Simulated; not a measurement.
# SnH− (triplet): correlated methods under varied settings

Aim: run SnH− (triplet) at one geometry under a spread of methods and options, and see what each costs and gives.

Method: the settings change from run to run; program: unnamed code, Gaussian basis.

11 further runs of the same task are left out: 4 that didn't finish, 7 set aside as unsound or not needed. Runs told in other sessions of the task aren't counted.

## 1. The system

The geometry is a PBE0/def2-TZVPD stationary point (not a proven minimum) of the parent state, kept for this charge and spin. No spin-orbit coupling is included. Elements past krypton take def2 core potentials.

2 atoms, charge -1, spin multiplicity 3.

Atoms are counted from 1 here; the program's logs count them from 0.

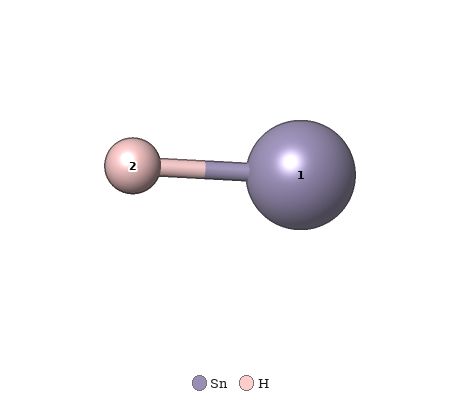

The geometry (tin purple, hydrogen pink); atoms are numbered from 1 in the order of the file.

## 2. CASSCF(2,5)/def2-SVPD

File in.yaml:

```yaml
crystal:
  periodic: [false, false, false]
  atoms:
    - {symbol: Sn, position_ang: [0.000000, 0.000000, 0.000000]}
    - {symbol: H, position_ang: [0.000000, 0.000000, 1.806000]}
basis:
  gaussian: {orbitals: def2-SVPD}
total_charge: -1
magnetization: {spin_polarized: false, initial_magnetization: 2}
hamiltonian: {pseudopotentials: {relativity: none}}
correlation: {active_space: {window: {electrons: 2, orbitals: 5}, states: [{multiplicity: 3, weights: [1, 1, 0.5]}], root: 1}}
output: {forces: true}
```

The run is started by

```
dft run in.yaml --threads 1 --pin off --events-out ev --progress --plain --max-ram 2393MiB
```

Standard output:

```text
Functional definition: HF
  name "HF"
  cite "Fock, Z. Phys. 61, 126 (1930) doi:10.1007/BF01340294"
  parent pbe
  exchange = exact_x
  correlation = 0
843 factors; integrals over basis functions are off by at most 1.6e-7 eV
mean field evaluation 1: about -5820.5842 eV, gradient 8.5e0 eV
mean field evaluation 2: about -5820.5911 eV, gradient 8.5e0 eV
mean field evaluation 4: about -5821.0087 eV, gradient 7.2e-1 eV
mean field evaluation 8: about -5821.0153 eV, gradient 1.6e-1 eV
mean field -5821.01560100 eV, -213.9183777107 hartree, gradient 2.6e-6 eV, S^2 2.000000; 0 other end points of the search recorded, 0 dependent functions left out
reference -5821.01560100 eV, -213.9183777107 hartree; 13, 11 occupied and 27, 29 virtual orbitals, 843 factors
state -5821.03271033 eV, -213.9190064668 hartree
state -5818.51442739 eV, -213.8264612760 hartree
state -5818.48476047 eV, -213.8253710365 hartree
the calculation of the forces begins
Total energy: -5818.51442739 eV, -213.8264612760 hartree
Atom 0 at     0.000000     0.000000     0.000000 Å, force    -0.000000     0.000000    -0.007712 eV/Å
Atom 1 at     0.000000     0.000000     1.806000 Å, force     0.000000    -0.000000     0.007712 eV/Å
Dipole moment:    -0.000094    -0.007621     0.129992 e Å
```

Wall time 2.9 s (1 thread of Arm Neoverse V1, shared host).

From the report: 25 determinants; active occupations (of the averaged states) 0.80, 0.60, 0.60, 0.00, 0.00.

## 3. CASSCF(2,7)/def2-SVPD

File in.yaml:

```yaml
crystal:
  periodic: [false, false, false]
  atoms:
    - {symbol: Sn, position_ang: [0.000000, 0.000000, 0.000000]}
    - {symbol: H, position_ang: [0.000000, 0.000000, 1.806000]}
basis:
  gaussian: {orbitals: def2-SVPD}
total_charge: -1
magnetization: {spin_polarized: false, initial_magnetization: 2}
correlation: {active_space: {window: {electrons: 2, orbitals: 7}}}
```

The command is unchanged.

Standard output:

```text
Functional definition: HF
  name "HF"
  cite "Fock, Z. Phys. 61, 126 (1930) doi:10.1007/BF01340294"
  parent pbe
  exchange = exact_x
  correlation = 0
505 factors; integrals over basis functions are off by at most 3.0e-4 eV
mean field evaluation 1: about -5820.5839 eV, gradient 8.5e0 eV
mean field evaluation 2: about -5820.5909 eV, gradient 8.5e0 eV
mean field evaluation 4: about -5821.0091 eV, gradient 7.2e-1 eV
mean field evaluation 8: about -5821.0153 eV, gradient 1.6e-1 eV
mean field -5821.01557992 eV, -213.9183769361 hartree, gradient 4.2e-6 eV, S^2 2.000000; 0 other end points of the search recorded, 0 dependent functions left out
reference -5821.01557992 eV, -213.9183769361 hartree; 13, 11 occupied and 27, 29 virtual orbitals, 505 factors
state -5821.14385639 eV, -213.9230910091 hartree
Total energy: -5821.14385639 eV, -213.9230910091 hartree
```

Run time: 1.8 s. Hardware: 1 thread of Arm Neoverse V1, shared host.

From the report: 49 determinants; active occupations 0.99, 0.99, 0.01, 0.01, 0.00, 0.00, 0.00.

## 4. MP2 on ROHF/def2-SVPD

in.yaml, as its differences from that of step 3:

```diff
@@ -9,2 +9,4 @@
 magnetization: {spin_polarized: false, initial_magnetization: 2}
-correlation: {active_space: {window: {electrons: 2, orbitals: 7}}}
+hamiltonian: {pseudopotentials: {relativity: scalar}}
+correlation: {method: mp2, electrons: outside_noble_gas}
+accuracy: high
```

Same command.

Standard output:

```text
Functional definition: HF
  name "HF"
  cite "Fock, Z. Phys. 61, 126 (1930) doi:10.1007/BF01340294"
  parent pbe
  exchange = exact_x
  correlation = 0
886 factors; integrals over basis functions are off by at most 2.8e-9 eV
mean field evaluation 1: about -5820.5741 eV, gradient 8.5e0 eV
mean field evaluation 2: about -5820.5906 eV, gradient 8.5e0 eV
mean field evaluation 4: about -5821.0087 eV, gradient 7.3e-1 eV
mean field evaluation 8: about -5821.0155 eV, gradient 1.6e-1 eV
mean field -5821.01578407 eV, -213.9183844383 hartree, gradient 7.1e-8 eV, S^2 2.000000; 0 other end points of the search recorded, 0 dependent functions left out
mean field evaluation 16: about -5820.6077 eV, gradient 6.5e0 eV
9 core orbitals not correlated: weight in the atoms' cores, before any rotation towards them, 0.999 or more for the frozen orbitals, at most 0.001 for the correlated occupied ones
reference -5821.01578407 eV, -213.9183844383 hartree; 4, 2 occupied and 27, 29 virtual orbitals, 886 factors
second order -1.87963297 eV of doubles, -0.06361272 eV of singles
Total energy: -5822.95902976 eV, -213.9897974005 hartree
Relativity: scalar
```

Wall time 0.9 s (1 thread of Arm Neoverse V1, shared host).

## 5. MRCISD+Q(relaxed)(6,6)/def2-SVPD

File in.yaml:

```yaml
crystal:
  periodic: [false, false, false]
  atoms:
    - {symbol: Sn, position_ang: [0.000000, 0.000000, 0.000000]}
    - {symbol: H, position_ang: [0.000000, 0.000000, 1.806000]}
basis:
  gaussian: {orbitals: def2-SVPD}
total_charge: -1
magnetization: {spin_polarized: false, initial_magnetization: 2}
correlation: {method: fic_mrcisd_q_relaxed, electrons: outside_noble_gas, active_space: {window: {electrons: 6, orbitals: 6}, states: [{multiplicity: 3, weights: [1, 1, 1]}], root: 1}}
```

Launched as before.

Standard output:

```text
Functional definition: HF
  name "HF"
  cite "Fock, Z. Phys. 61, 126 (1930) doi:10.1007/BF01340294"
  parent pbe
  exchange = exact_x
  correlation = 0
843 factors; integrals over basis functions are off by at most 1.6e-7 eV
mean field evaluation 1: about -5820.5842 eV, gradient 8.5e0 eV
mean field evaluation 2: about -5820.5911 eV, gradient 8.5e0 eV
mean field evaluation 4: about -5821.0087 eV, gradient 7.2e-1 eV
mean field evaluation 8: about -5821.0153 eV, gradient 1.6e-1 eV
mean field -5821.01560100 eV, -213.9183777107 hartree, gradient 2.6e-6 eV, S^2 2.000000; 0 other end points of the search recorded, 0 dependent functions left out
reference -5821.01560100 eV, -213.9183777107 hartree; 13, 11 occupied and 27, 29 virtual orbitals, 843 factors
state -5821.43527948 eV, -213.9338006103 hartree
state -5819.18142862 eV, -213.8509731189 hartree
state -5819.18142862 eV, -213.8509731189 hartree
contracted CI cycle   1: correlation 0.00000000 eV, 0.0000000000 hartree, residual 8.70e0 eV
contracted CI cycle   2: correlation -1.91345057 eV, -0.0703180115 hartree, residual 1.97e0 eV
contracted CI cycle   3: correlation -2.00418428 eV, -0.0736524140 hartree, residual 6.82e-1 eV
contracted CI cycle   4: correlation -2.01498217 eV, -0.0740492291 hartree, residual 2.25e-1 eV
contracted CI cycle   5: correlation -2.01618946 eV, -0.0740935960 hartree, residual 8.40e-2 eV
contracted CI cycle   6: correlation -2.01636817 eV, -0.0741001636 hartree, residual 3.47e-2 eV
contracted CI cycle   7: correlation -2.01639460 eV, -0.0741011349 hartree, residual 1.34e-2 eV
contracted CI cycle   8: correlation -2.01639942 eV, -0.0741013119 hartree, residual 5.12e-3 eV
contracted CI cycle   9: correlation -2.01640011 eV, -0.0741013371 hartree, residual 1.88e-3 eV
contracted CI cycle  10: correlation -2.01640020 eV, -0.0741013405 hartree, residual 6.66e-4 eV
contracted CI cycle  11: correlation -2.01640021 eV, -0.0741013409 hartree, residual 1.99e-4 eV
state -5821.43527948 eV, -213.9338006103 hartree; corrected -5823.59641711 eV, -214.0132209533 hartree
contracted CI cycle   1: correlation 0.00000000 eV, 0.0000000000 hartree, residual 8.20e0 eV
contracted CI cycle   2: correlation -1.71973356 eV, -0.0631990426 hartree, residual 1.87e0 eV
contracted CI cycle   3: correlation -1.80210804 eV, -0.0662262490 hartree, residual 6.40e-1 eV
contracted CI cycle   4: correlation -1.81126578 eV, -0.0665627897 hartree, residual 2.31e-1 eV
contracted CI cycle   5: correlation -1.81299832 eV, -0.0666264592 hartree, residual 1.38e-1 eV
contracted CI cycle   6: correlation -1.81373402 eV, -0.0666534959 hartree, residual 9.99e-2 eV
contracted CI cycle   7: correlation -1.81424730 eV, -0.0666723584 hartree, residual 8.12e-2 eV
contracted CI cycle   8: correlation -1.81446347 eV, -0.0666803026 hartree, residual 4.00e-2 eV
contracted CI cycle   9: correlation -1.81450729 eV, -0.0666819130 hartree, residual 1.67e-2 eV
contracted CI cycle  10: correlation -1.81451452 eV, -0.0666821785 hartree, residual 6.85e-3 eV
contracted CI cycle  11: correlation -1.81451591 eV, -0.0666822299 hartree, residual 3.01e-3 eV
contracted CI cycle  12: correlation -1.81451624 eV, -0.0666822418 hartree, residual 1.57e-3 eV
contracted CI cycle  13: correlation -1.81451634 eV, -0.0666822456 hartree, residual 1.02e-3 eV
contracted CI cycle   1: correlation 0.00000000 eV, 0.0000000000 hartree, residual 8.20e0 eV
contracted CI cycle   2: correlation -1.71973356 eV, -0.0631990426 hartree, residual 1.87e0 eV
contracted CI cycle   3: correlation -1.80210804 eV, -0.0662262490 hartree, residual 6.40e-1 eV
contracted CI cycle   4: correlation -1.81126578 eV, -0.0665627897 hartree, residual 2.31e-1 eV
contracted CI cycle   5: correlation -1.81299832 eV, -0.0666264592 hartree, residual 1.38e-1 eV
contracted CI cycle   6: correlation -1.81373402 eV, -0.0666534959 hartree, residual 9.99e-2 eV
contracted CI cycle   7: correlation -1.81424730 eV, -0.0666723584 hartree, residual 8.12e-2 eV
contracted CI cycle   8: correlation -1.81446347 eV, -0.0666803026 hartree, residual 4.00e-2 eV
contracted CI cycle   9: correlation -1.81450729 eV, -0.0666819130 hartree, residual 1.67e-2 eV
contracted CI cycle  10: correlation -1.81451452 eV, -0.0666821785 hartree, residual 6.85e-3 eV
contracted CI cycle  11: correlation -1.81451591 eV, -0.0666822299 hartree, residual 3.01e-3 eV
contracted CI cycle  12: correlation -1.81451624 eV, -0.0666822418 hartree, residual 1.57e-3 eV
contracted CI cycle  13: correlation -1.81451634 eV, -0.0666822456 hartree, residual 1.02e-3 eV
state -5819.18142862 eV, -213.8509731189 hartree; corrected -5821.11469086 eV, -213.9220191959 hartree
state -5819.18142862 eV, -213.8509731189 hartree; corrected -5821.11469086 eV, -213.9220191959 hartree
Total energy: -5821.11469086 eV, -213.9220191959 hartree
```

Wall time 2.3 s (1 thread of Arm Neoverse V1, shared host).

From the report: 104 determinants; active occupations (of the averaged states) 1.98, 1.96, 0.68, 0.68, 0.67, 0.04.

## 6. CCSDT(Q)/def2-SVPD

File in.yaml:

```yaml
crystal:
  periodic: [false, false, false]
  atoms:
    - {symbol: Sn, position_ang: [0.000000, 0.000000, 0.000000]}
    - {symbol: H, position_ang: [0.000000, 0.000000, 1.806000]}
basis:
  gaussian: {orbitals: def2-SVPD, point_charges: [{charge: -1.00, position_ang: [3.248, -0.949, 0.041]}]}
total_charge: -1
magnetization: {spin_polarized: false, initial_magnetization: 2}
hamiltonian: {xc: {name: B3LYP}}
correlation: {method: ccsdt_q, electrons: outside_noble_gas}
output: {forces: true}
```

Launched as before.

Standard output:

```text
Functional definition: B3LYP
  name "B3LYP"
  cite "Stephens, Devlin, Chabalowski & Frisch, J. Phys. Chem. 98, 11623 (1994) doi:10.1021/j100096a001"
  cite "Becke, Phys. Rev. A 38, 3098 (1988) doi:10.1103/PhysRevA.38.3098"
  cite "Lee, Yang & Parr, Phys. Rev. B 37, 785 (1988) doi:10.1103/PhysRevB.37.785"
  cite "Vosko, Wilk & Nusair, Can. J. Phys. 58, 1200 (1980) doi:10.1139/p80-159"
  parameter a0 = 0.2
  parameter ax = 0.72
  parameter ac = 0.81
  exchange = (1 - a0 - ax)*slater_x + ax*b88_x + a0*exact_x
  correlation = (1 - ac)*vwn_rpa_c + ac*lyp_c
843 factors; integrals over basis functions are off by at most 1.6e-7 eV
mean field evaluation 1: about -5845.0013 eV, gradient 1.4e1 eV
mean field evaluation 2: about -5845.0210 eV, gradient 1.4e1 eV
mean field evaluation 4: about -5845.9042 eV, gradient 5.9e-1 eV
mean field evaluation 8: about -5845.9088 eV, gradient 4.6e-2 eV
mean field evaluation 16: about -5845.9088 eV, gradient 8.9e-6 eV
mean field -5845.90880534 eV, -214.8331860968 hartree, gradient 9.2e-6 eV, S^2 2.000000; 0 other end points of the search recorded, 0 dependent functions left out
9 core orbitals not correlated: weight in the atoms' cores, before any rotation towards them, 0.998 or more for the frozen orbitals, at most 0.001 for the correlated occupied ones
reference -5817.30634069 eV, -213.7820649087 hartree; 4, 2 occupied and 27, 29 virtual orbitals, 843 factors
second order -1.93838407 eV of doubles, -0.17608979 eV of singles
cycle   1  -2.46433521 eV  change   -3.5e-1 eV  update   6.0e-2
cycle   2  -2.65802276 eV  change   -1.9e-1 eV  update   2.5e-2
cycle   3  -2.67072026 eV  change   -1.3e-2 eV  update   8.2e-3
cycle   4  -2.67450029 eV  change   -3.8e-3 eV  update   4.1e-3
cycle   5  -2.67464409 eV  change   -1.4e-4 eV  update   1.5e-3
cycle   6  -2.67368016 eV  change    9.6e-4 eV  update   7.2e-4
cycle   7  -2.67389931 eV  change   -2.2e-4 eV  update   3.3e-4
cycle   8  -2.67407425 eV  change   -1.7e-4 eV  update   1.5e-4
cycle   9  -2.67398529 eV  change    8.9e-5 eV  update   6.4e-5
cycle  10  -2.67395997 eV  change    2.5e-5 eV  update   2.5e-5
cycle  11  -2.67397344 eV  change   -1.3e-5 eV  update   1.1e-5
cycle  12  -2.67397603 eV  change   -2.6e-6 eV  update   4.7e-6
cycle  13  -2.67397628 eV  change   -2.6e-7 eV  update   2.1e-6
cycle  14  -2.67397391 eV  change    2.4e-6 eV  update   1.0e-6
cycle  15  -2.67397367 eV  change    2.4e-7 eV  update   4.5e-7
perturbative correction -0.00251910 eV, -0.0000925753 hartree
the calculation of the forces begins
mean field evaluation 32: about -5845.9088 eV, gradient 9.2e-6 eV
Total energy: -5819.98283346 eV, -213.8804242038 hartree
Atom 0 at     0.000000     0.000000     0.000000 Å, force    -0.400574     0.117040    -0.402873 eV/Å
Atom 1 at     0.000000     0.000000     1.806000 Å, force    -0.011472     0.003352     0.404050 eV/Å
Dipole moment:     0.936652    -0.273672    -0.213829 e Å
```

Wall time 27 s (1 thread of Arm Neoverse V1, shared host); peak memory 0.42 GiB.

From the report: correlation -2.6765 eV; T1 0.030; largest double amplitude 0.04. The orbitals are Kohn-Sham ones, so correlation energy and T1 don't compare with those on Hartree-Fock orbitals.

## 7. CCSD(T) on UHF/def2-SVPD

File in.yaml:

```yaml
crystal:
  periodic: [false, false, false]
  atoms:
    - {symbol: Sn, position_ang: [0.000000, 0.000000, 0.000000]}
    - {symbol: H, position_ang: [0.000000, 0.000000, 1.806000]}
basis:
  gaussian: {orbitals: def2-SVPD}
total_charge: -1
magnetization: {spin_polarized: true, initial_magnetization: 2}
correlation: {method: ccsd_t, electrons: outside_noble_gas}
scf: {lower_state_search: off}
output: {forces: true}
```

Same command.

Standard output:

```text
Functional definition: HF
  name "HF"
  cite "Fock, Z. Phys. 61, 126 (1930) doi:10.1007/BF01340294"
  parent pbe
  exchange = exact_x
  correlation = 0
these checks for a lower state are left out or cut short: starts, cluster_reference, orbital_swaps, neighbouring_geometries, increment
505 factors; integrals over basis functions are off by at most 3.0e-4 eV
mean field evaluation 1: about -5820.6182 eV, gradient 6.5e0 eV
mean field evaluation 2: about -5820.6232 eV, gradient 6.5e0 eV
mean field evaluation 4: about -5821.1237 eV, gradient 1.1e0 eV
mean field evaluation 8: about -5821.1520 eV, gradient 5.1e-2 eV
mean field -5821.15214031 eV, -213.9233954378 hartree, gradient 4.9e-6 eV, S^2 2.025679; 0 other end points of the search recorded, 0 dependent functions left out
9 core orbitals not correlated: weight in the atoms' cores, before any rotation towards them, 0.999 or more for the frozen orbitals, at most 0.001 for the correlated occupied ones
reference -5821.15214031 eV, -213.9233954378 hartree; 4, 2 occupied and 27, 29 virtual orbitals, 505 factors
second order -1.80098181 eV of doubles, -0.00000000 eV of singles
cycle   1  -2.17838114 eV  change   -3.8e-1 eV  update   5.9e-2
cycle   2  -2.32933917 eV  change   -1.5e-1 eV  update   2.4e-2
cycle   3  -2.33815057 eV  change   -8.8e-3 eV  update   7.3e-3
cycle   4  -2.33918822 eV  change   -1.0e-3 eV  update   2.0e-3
cycle   5  -2.33903160 eV  change    1.6e-4 eV  update   7.9e-4
cycle   6  -2.33887275 eV  change    1.6e-4 eV  update   2.9e-4
cycle   7  -2.33899232 eV  change   -1.2e-4 eV  update   1.1e-4
cycle   8  -2.33899417 eV  change   -1.8e-6 eV  update   4.0e-5
cycle   9  -2.33897285 eV  change    2.1e-5 eV  update   1.6e-5
cycle  10  -2.33897934 eV  change   -6.5e-6 eV  update   5.3e-6
cycle  11  -2.33898030 eV  change   -9.6e-7 eV  update   1.7e-6
cycle  12  -2.33897945 eV  change    8.5e-7 eV  update   6.0e-7
perturbative correction -0.06015037 eV, -0.0022104854 hartree
the calculation of the forces begins
mean field evaluation 16: about -5821.1521 eV, gradient 4.9e-6 eV
Total energy: -5823.55127013 eV, -214.0115618325 hartree
Atom 0 at     0.000000     0.000000     0.000000 Å, force     0.000000     0.000000    -0.288975 eV/Å
Atom 1 at     0.000000     0.000000     1.806000 Å, force     0.000000    -0.000000     0.288975 eV/Å
Dipole moment:     0.000000     0.000000    -0.183115 e Å
Checks for a lower state left out: starts, cluster_reference, orbital_swaps, neighbouring_geometries, increment
```

Wall time 1.5 s (1 thread of Arm Neoverse V1, shared host).

From the report: ⟨S²⟩ of the determinant 2.026 (pure triplet: 2.00); correlation -2.3991 eV; T1 0.018; largest double amplitude 0.05.

## 8. CCSDT(Q) on UHF/def2-SVPD

in.yaml, as its differences from that of step 7:

```diff
@@ -9,4 +9,4 @@
 magnetization: {spin_polarized: true, initial_magnetization: 2}
-correlation: {method: ccsd_t, electrons: outside_noble_gas}
-scf: {lower_state_search: off}
+correlation: {method: ccsdt_q, electrons: outside_noble_gas}
+accuracy: high
 output: {forces: true}
```

Launched as before.

Standard output:

```text
Functional definition: HF
  name "HF"
  cite "Fock, Z. Phys. 61, 126 (1930) doi:10.1007/BF01340294"
  parent pbe
  exchange = exact_x
  correlation = 0
886 factors; integrals over basis functions are off by at most 2.8e-9 eV
mean field evaluation 1: about -5820.6075 eV, gradient 6.5e0 eV
mean field evaluation 2: about -5820.6219 eV, gradient 6.5e0 eV
mean field evaluation 4: about -5821.1236 eV, gradient 1.0e0 eV
mean field evaluation 8: about -5821.1521 eV, gradient 1.5e-3 eV
mean field evaluation 16: about -5820.6075 eV, gradient 6.5e0 eV
mean field evaluation 32: about -5818.6364 eV, gradient 7.0e-2 eV
mean field evaluation 64: about -5817.6747 eV, gradient 6.9e-1 eV
mean field evaluation 96: about -5818.6291 eV, gradient 1.7e-1 eV
mean field evaluation 128: about -5818.4729 eV, gradient 3.5e-1 eV
mean field -5821.15216145 eV, -213.9233962146 hartree, gradient 5.0e-8 eV, S^2 2.025679; 2 other end points of the search recorded, 0 dependent functions left out
determinant -5821.15216145 eV, -213.9233962146 hartree, with singles and doubles -5823.49879634 eV, -214.0096334561 hartree
determinant -5818.63686537 eV, -213.8309607888 hartree, with singles and doubles -5821.01622769 eV, -213.9184007410 hartree
determinant -5817.95252185 eV, -213.8058116280 hartree, with singles and doubles -5820.33133944 eV, -213.8932315622 hartree
9 core orbitals not correlated: weight in the atoms' cores, before any rotation towards them, 0.999 or more for the frozen orbitals, at most 0.001 for the correlated occupied ones
reference -5821.15216145 eV, -213.9233962146 hartree; 4, 2 occupied and 27, 29 virtual orbitals, 886 factors
second order -1.80098560 eV of doubles, -0.00000000 eV of singles
cycle   1  -2.17838230 eV  change   -3.8e-1 eV  update   6.4e-2
cycle   2  -2.39651524 eV  change   -2.2e-1 eV  update   2.9e-2
cycle   3  -2.41300942 eV  change   -1.6e-2 eV  update   9.1e-3
cycle   4  -2.41704974 eV  change   -4.0e-3 eV  update   4.0e-3
cycle   5  -2.41624120 eV  change    8.1e-4 eV  update   1.2e-3
cycle   6  -2.41574142 eV  change    5.0e-4 eV  update   5.0e-4
cycle   7  -2.41598956 eV  change   -2.5e-4 eV  update   1.9e-4
cycle   8  -2.41609433 eV  change   -1.0e-4 eV  update   8.0e-5
cycle   9  -2.41604626 eV  change    4.8e-5 eV  update   4.0e-5
cycle  10  -2.41604079 eV  change    5.5e-6 eV  update   2.1e-5
cycle  11  -2.41605497 eV  change   -1.4e-5 eV  update   1.1e-5
cycle  12  -2.41605641 eV  change   -1.4e-6 eV  update   4.0e-6
cycle  13  -2.41605478 eV  change    1.6e-6 eV  update   1.7e-6
cycle  14  -2.41605329 eV  change    1.5e-6 eV  update   5.8e-7
cycle  15  -2.41605317 eV  change    1.2e-7 eV  update   2.3e-7
cycle  16  -2.41605332 eV  change   -1.5e-7 eV  update   9.8e-8
cycle  17  -2.41605337 eV  change   -4.9e-8 eV  update   4.6e-8
cycle  18  -2.41605337 eV  change   2.9e-10 eV  update   2.4e-8
cycle  19  -2.41605336 eV  change    6.0e-9 eV  update   1.9e-8
cycle  20  -2.41605336 eV  change  -8.4e-10 eV  update   8.4e-9
cycle  21  -2.41605336 eV  change    1.7e-9 eV  update   3.6e-9
cycle  22  -2.41605336 eV  change   9.6e-10 eV  update   1.6e-9
cycle  23  -2.41605336 eV  change   1.8e-10 eV  update  7.5e-10
cycle  24  -2.41605336 eV  change  -2.3e-10 eV  update  3.4e-10
perturbative correction -0.00221707 eV, -0.0000814757 hartree
the calculation of the forces begins
Total energy: -5823.57043187 eV, -214.0122660135 hartree
Atom 0 at     0.000000     0.000000     0.000000 Å, force    -0.000000     0.000000    -0.298350 eV/Å
Atom 1 at     0.000000     0.000000     1.806000 Å, force     0.000000    -0.000000     0.298350 eV/Å
Dipole moment:    -0.000000    -0.000000    -0.182541 e Å
```

Wall time 34 s (1 thread of Arm Neoverse V1, shared host); peak memory 0.59 GiB.

From the report: ⟨S²⟩ of the determinant 2.026 (pure triplet: 2.00); correlation -2.4183 eV; T1 0.018; largest double amplitude 0.05.

(Part 1 of 2 ends here.)
